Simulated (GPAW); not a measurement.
# Ti K-edge XANES of MgTi2O4 (Imm2)

What does one-electron theory with a core hole give for the Ti K edge of MgTi2O4 (Imm2)?

Method: X-ray absorption from dipole matrix elements to empty bands, plane-wave PAW LDA, in GPAW 26.7.0.

**1. Set-up**

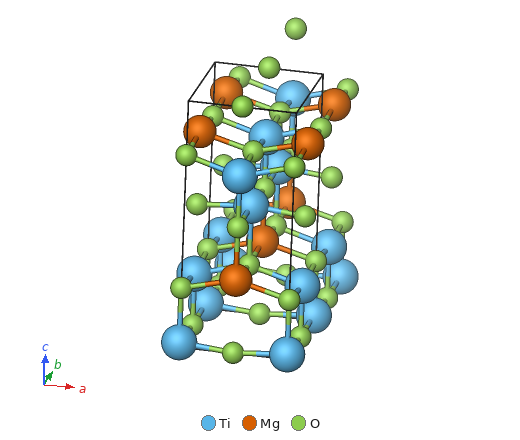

The starting structure, seen slightly off an axis (titanium blue, magnesium orange, oxygen green). 1×2×1 cells are drawn. This picture shows the conventional cell, with its axes. Bonds to atoms that aren't drawn are left out. Some periodic images of atoms are drawn too.

**2. The field without a hole**

A plain self-consistent run shows whether there is a gap, which decides the set-up of the core-hole run.

File scf.py:

```python
import numpy as np
from ase import Atoms
from ase.parallel import parprint, paropen
from gpaw import GPAW, PW, FermiDirac, Mixer, MixerDif, setup_paths
from gpaw.test import gen
setup_paths.insert(0, '.')
gen('Ti', name='nch1s', xcname='LDA', corehole=(1, 0, 0), write_xml=True)
from gpaw.mpi import world
world.barrier()

atoms = Atoms('Ti2MgO4',
    cell=[[-1.9495115, 2.1084415, 4.609437],
     [1.9495115, -2.1084415, 4.609437],
     [1.9495115, 2.1084415, -4.609437]],
    scaled_positions=[[0.979753, 0.979753, 0],
     [0.2805395, 0.7805395, 0.5],
     [0.703137, 0.203137, 0.5],
     [0.7589555, 0.7589555, 0],
     [0.48811, 0.98811, 0.5],
     [0.219903, 0.219903, 0],
     [0.9981735, 0.4981735, 0.5]],
    pbc=True)
atoms.calc = calc = GPAW(legacy_gpaw=True, mode=PW(500), xc='LDA', setups={0: 'nch1s'},
    kpts={'size': (9, 9, 9), 'gamma': True}, occupations=FermiDirac(0.05),
    charge=0, mixer=Mixer(0.1, 5, 50), maxiter=150,
    convergence={'density': 0.0001}, txt='scf.txt')
energy = atoms.get_potential_energy() + calc.get_reference_energy()
ef = calc.get_fermi_level()
out = dict(energy=energy, fermi=ef, forces=atoms.get_forces().tolist())
parprint(f'all-electron energy {energy:.4f} eV, Fermi level {ef:.4f} eV')
ev = np.array([[calc.get_eigenvalues(k, s) for k in range(len(calc.get_ibz_k_points()))] for s in range(calc.get_number_of_spins())])
out['homo'], out['lumo'], out['counts'] = ev[ev < ef].max(), ev[ev > ef].min(), sorted(set((ev < ef).sum((0, 2)).tolist()))
out['filled'] = (ev[:, 0] < ef).sum(1).tolist()
import json
with paropen('out.json', 'w') as f:
    json.dump(out, f)
```

On the command line:

```bash
$ OMP_NUM_THREADS=1 mpirun -n 4 gpaw python scf.py
```

Numbers of over 12 decimals in the logs are rounded to 6 here.

Output:

```text
Input parameters:
  convergence: {density: 0.0001}
  kpts: {gamma: True,
         size: (9, 9, 9)}
  maxiter: 150
  mixer: {backend: pulay,
          beta: 0.1,
          method: separate,
          nmaxold: 5,
          weight: 50}
  mode: {ecut: 500.0,
         name: pw}
  occupations: {fixmagmom: False,
                name: fermi-dirac,
                width: 0.05}
  setups: {0: nch1s}

Initialize ...

[... PAW data sets ...]

Reference energy: -59886.760402  # eV

Spin-paired calculation

[... convergence settings ...]
Symmetries present (total): 4
  [... symmetry matrices ...]

729 k-points: 9 x 9 x 9 Monkhorst-Pack grid
125 k-points in the irreducible part of the Brillouin zone
       k-points in crystal coordinates                weights
   0:     0.00000000    0.00000000    0.00000000          1/729
   1:     0.11111111   -0.11111111   -0.11111111          2/729
   2:     0.11111111   -0.11111111    0.00000000          4/729
   3:     0.11111111   -0.11111111    0.11111111          2/729
   4:     0.11111111    0.00000000   -0.11111111          4/729
   5:     0.11111111    0.00000000    0.00000000          4/729
   6:     0.11111111    0.11111111   -0.11111111          2/729
   7:     0.22222222   -0.22222222   -0.22222222          2/729
   8:     0.22222222   -0.22222222   -0.11111111          4/729
   9:     0.22222222   -0.22222222    0.00000000          4/729
          ...
 124:     0.44444444    0.44444444    0.44444444          8/729

Wave functions: Plane wave expansion
  Cutoff energy: 500.000 eV
  Number of coefficients (min, max): 1903, 1944
  Pulay-stress correction: 0.000000 eV/Ang^3 (de/decut=0.000000)
  Using FFTW library
  Wavefunction extrapolation:
    Improved wavefunction reuse through dual PAW basis

Occupation numbers: Fermi-Dirac:
  width: 0.0500  # eV

Eigensolver
   Davidson(niter=2)

Densities:
  Coarse grid: 30*30*30 grid
  Fine grid: 60*60*60 grid
  Total Charge: 0.000000

Density mixing:
  Method: separate
  Backend: pulay
  Linear mixing parameter: 0.1
  old densities: 5
  Width of damping distribution: 1.1
  Damping of long wavelength oscillations: 50

[... Hamiltonian set-up ...]
Number of atoms: 7
Number of atomic orbitals: 50
Number of bands in calculation: 39
Number of valence electrons: 58
Bands to converge: occupied

... initialized

Initializing position-dependent things.

Density initialized from atomic densities
Creating initial wave functions:
  39 bands from LCAO basis set

       Ti

       O
         O

            O

         Mg Ti
       O

Atomic positions and initial magnetic moments

Positions:
   0 Ti     0.000000   -0.000000    9.032219    ( 0.0000,  0.0000,  0.0000)
   1 Ti     1.949512    0.000000    2.586258    ( 0.0000,  0.0000,  0.0000)
   2 Mg     0.000000    2.108442    1.872694    ( 0.0000,  0.0000,  0.0000)
   3 O     -0.000000    0.000000    6.996715    ( 0.0000,  0.0000,  0.0000)
   4 O      1.949512    0.000000    4.499825    ( 0.0000,  0.0000,  0.0000)
   5 O     -0.000000    0.000000    2.027258    ( 0.0000,  0.0000,  0.0000)
   6 O     -0.000000    2.108442    4.592599    ( 0.0000,  0.0000,  0.0000)

Unit cell:
           periodic     x           y           z      points  spacing
  1. axis:    yes   -1.949512    2.108442    4.609437    30     0.1278
  2. axis:    yes    1.949512   -2.108442    4.609437    30     0.1197
  3. axis:    yes    1.949512    2.108442   -4.609437    30     0.0954

  Lengths:   5.430749   5.430749   5.430749
  Angles:  137.925286 134.309762  63.844499

Effective grid spacing dv^(1/3) = 0.1411

iter:   1   -64.360276
iter:   2   -61.180820   -0.89  -1.01
iter:   3   -58.911450   -0.57  -1.13
iter:   4   -58.849360   -1.71  -1.44
iter:   5   -58.809434   -1.49  -1.47
iter:   6   -58.710802   -1.56  -1.82
iter:   7   -58.674857   -2.84  -2.14
iter:   8   -58.673567   -4.08  -2.45
iter:   9   -58.667302c  -3.03  -2.50
iter:  10   -58.667326c  -3.74  -3.03
iter:  11   -58.667262c  -4.97  -3.19
iter:  12   -58.667295c  -4.73  -3.22
iter:  13   -58.667295c  -5.10  -3.43
iter:  14   -58.667279c  -5.85  -3.65
iter:  15   -58.667243c  -5.42  -3.78
iter:  16   -58.667242c  -6.59  -4.08c
iter:  17   -58.667241c  -7.07  -4.23c
iter:  18   -58.667240c  -7.50c -4.35c

Converged after 18 iterations.

Dipole moment: (1.133951, -1.226395, 5.603736) |e|*Ang

Energy contributions relative to reference atoms: (reference = -59886.760402)

Kinetic:        +34.821137
Potential:      -38.137871
External:        +0.000000
XC:             -55.317736
Entropy (-ST):   -0.019166
Local:           -0.023187
SIC:             +0.000000
--------------------------
Free energy:    -58.676823
Extrapolated:   -58.667240

Showing only first 2 kpts
 Kpt  Band  Eigenvalues  Occupancy
  0    27      4.95449    2.00000
  0    28      7.01572    2.00000
  0    29      7.08513    2.00000
  0    30      8.35226    0.00640

  1    27      4.35550    2.00000
  1    28      7.04491    2.00000
  1    29      7.80410    1.98927
  1    30      8.58598    0.00006

Fermi level: 8.06522

No gap
No difference between direct/indirect transitions

Forces in eV/Ang:
  0 Ti    0.00000    0.00000    0.06009
  1 Ti    0.00000    0.00000    0.01182
  2 Mg    0.00000    0.00000   -0.01460
  3 O     0.00000    0.00000    0.29749
  4 O     0.00000    0.00000   -0.23884
  5 O     0.00000    0.00000   -0.08029
  6 O     0.00000    0.00000   -0.03403
Scalar-relativistic atomic LDA calculation for Ti (Titanium, Z=22)
Core hole in 1s state (1s occupation: 2.0)
600 radial gridpoints.
|------------------------------------------------|
|------------------------------------------------|
[... the atom generator's iteration count ...]

Energy contributions:
-------------------------
Kinetic:     +858.169401
XC:           -40.035523
Potential:  -1669.760805
-------------------------
Total:       -851.626927

state      eigenvalue         ekin         rmax
-----------------------------------------------
1s^2.0 :  -178.412898   235.142209        0.046
2s^2.0 :   -19.674824    40.676506        0.270
2p^6.0 :   -16.315972    39.591103        0.219
3s^2.0 :    -2.287902     8.427789        0.869
3p^6.0 :    -1.425558     7.161594        0.900
3d^2.0 :    -0.164024     3.704740        0.977
4s^2.0 :    -0.168799     0.875365        2.882
4p^0.0 :    -0.056429     0.465286        3.811
-----------------------------------------------
(units: Bohr and Hartree)

Generating PAW setup
Kinetic energy of the core from tauc = 793.509929
Cutoffs:
rc(s)=2.400
rc(p)=2.000
rc(d)=2.000
rc(vbar)=1.800
rc(comp)=2.300
rc(nct)=2.400

Kinetic energy of the core states: 789.184048
Charge: 0.0
Core electrons: 10.0
Valence electrons: 12.0
Pseudo-core charge: 0.000001
Shape function alpha=1.890
Pseudo-electron charge 6.382666
state    eigenvalue         norm
--------------------------------
3s(2) :    -2.287902     0.302066
4s(2) :    -0.168799     0.990650
3p(6) :    -1.425558     0.436626
4p(0) :    -0.056429     0.981035
3d(2) :    -0.164024     0.588737
*d    :     0.835976
--------------------------------

Diagonalizing with gridspacing h=0.050

state   all-electron     PAW
-------------------------------
3s:      -2.287902    -2.288205
3p:      -1.425558    -1.426242
3d:      -0.164024    -0.164519
*f:                    0.065395
-------------------------------
all-electron energy -59945.4276 eV, Fermi level 8.0652 eV
```

Wall time 86 s (4 MPI ranks of Arm Neoverse V2, shared host); peak memory 0.3 GiB.

The mesh shows no gap, so the system is treated as a metal and the core electron is put at the Fermi level (neutral cell).

**3. Supercell without a hole, the energy reference**

The photon energy needs a difference of total energies, so the cell and mesh of the coming hole run are first run without a hole.

File scf.py:

```python
import numpy as np
from ase import Atoms
from ase.parallel import parprint, paropen
from gpaw import GPAW, PW, FermiDirac, Mixer, MixerDif, setup_paths
from gpaw.test import gen
setup_paths.insert(0, '.')
gen('Ti', name='nch1s', xcname='LDA', corehole=(1, 0, 0), write_xml=True)
from gpaw.mpi import world
world.barrier()

atoms = Atoms('Ti8Mg4O16',
    cell=[[3.899023, -4.216883, 0],
     [3.899023, 4.216883, 0],
     [-3.899023, 0, 9.218874]],
    scaled_positions=[[0.4898765, 0.4898765, 0.979753],
     [0.2398765, 0.7398765, 0.479753],
     [0.9898765, 0.9898765, 0.979753],
     [0.7398765, 0.2398765, 0.479753],
     [0.39026975, 0.39026975, 0.2805395],
     [0.14026975, 0.64026975, 0.7805395],
     [0.89026975, 0.89026975, 0.2805395],
     [0.64026975, 0.14026975, 0.7805395],
     [0.8515685, 0.3515685, 0.203137],
     [0.6015685, 0.6015685, 0.703137],
     [0.3515685, 0.8515685, 0.203137],
     [0.1015685, 0.1015685, 0.703137],
     [0.37947775, 0.37947775, 0.7589555],
     [0.12947775, 0.62947775, 0.2589555],
     [0.87947775, 0.87947775, 0.7589555],
     [0.62947775, 0.12947775, 0.2589555],
     [0.494055, 0.494055, 0.48811],
     [0.244055, 0.744055, 0.98811],
     [0.994055, 0.994055, 0.48811],
     [0.744055, 0.244055, 0.98811],
     [0.1099515, 0.1099515, 0.219903],
     [0.8599515, 0.3599515, 0.719903],
     [0.6099515, 0.6099515, 0.219903],
     [0.3599515, 0.8599515, 0.719903],
     [0.99908675, 0.49908675, 0.4981735],
     [0.74908675, 0.74908675, 0.9981735],
     [0.49908675, 0.99908675, 0.4981735],
     [0.24908675, 0.24908675, 0.9981735]],
    pbc=True)
atoms.calc = calc = GPAW(legacy_gpaw=True, mode=PW(500), xc='LDA', setups={0: 'nch1s'},
    kpts={'size': (3, 3, 3), 'gamma': True}, occupations=FermiDirac(0.1),
    charge=0, mixer=Mixer(0.1, 5, 50), maxiter=150,
    convergence={'density': 0.0001}, txt='scf.txt')
energy = atoms.get_potential_energy() + calc.get_reference_energy()
ef = calc.get_fermi_level()
out = dict(energy=energy, fermi=ef, forces=atoms.get_forces().tolist())
parprint(f'all-electron energy {energy:.4f} eV, Fermi level {ef:.4f} eV')
ev = np.array([[calc.get_eigenvalues(k, s) for k in range(len(calc.get_ibz_k_points()))] for s in range(calc.get_number_of_spins())])
out['homo'], out['lumo'], out['counts'] = ev[ev < ef].max(), ev[ev > ef].min(), sorted(set((ev < ef).sum((0, 2)).tolist()))
out['filled'] = (ev[:, 0] < ef).sum(1).tolist()
import json
with paropen('out.json', 'w') as f:
    json.dump(out, f)
```

Output:

```text
Input parameters:
  convergence: {density: 0.0001}
  kpts: {gamma: True,
         size: (3, 3, 3)}
  maxiter: 150
  mixer: {backend: pulay,
          beta: 0.1,
          method: separate,
          nmaxold: 5,
          weight: 50}
  mode: {ecut: 500.0,
         name: pw}
  occupations: {fixmagmom: False,
                name: fermi-dirac,
                width: 0.1}
  setups: {0: nch1s}

Initialize ...

[...]
warnings.warn('Using symmetrized grid: ({},{},{}).\n'.format(*N_c))
<dir> UserWarning: Using symmetrized grid: (54,54,54).

  warnings.warn('Using symmetrized grid: ({},{},{}).\n'.format(*N_c))
<dir> UserWarning: Initial realspace grid (30,30,54) inconsistent with symmetries.
  warnings.warn(
<dir> UserWarning: Using symmetrized grid: (54,54,54).

  warnings.warn('Using symmetrized grid: ({},{},{}).\n'.format(*N_c))
all-electron energy -239781.6018 eV, Fermi level 8.0247 eV
[key lines of the parts left out:]
Converged after 21 iterations.
Dipole moment: (-11.114323, 0.000000, 35.768323) |e|*Ang
Free energy:   -234.753757
Fermi level: 8.02472
```

Run time: 3.8 min. Hardware: 4 MPI ranks; peak memory 0.71 GiB.

Reference energy: -239781.602 eV with the cores included.

(Continued in part 2 of 3.)

[Banner, clock and machine lines of the logs are left out without a mark of their own.]

[Logs are printed without paths, hosts, clocks, repeated set-up lines and the standing remarks that a program may print on its own settings, such as how far it seeks lower states.]

[Hosts, paths, dates, database ids (printed as entryN), source tags and the programs' standing remarks are cut or masked in the printed files.]

[Lists of maxima count a maximum above −3 eV only where it reaches 4 % of the highest in the window and stands out from its surroundings by 2 % of it (1.5 % where it reaches 55 %); shoulders and weaker maxima are passed over, and of the rest the first, up to two pre-edge ones and the few strongest are named.]
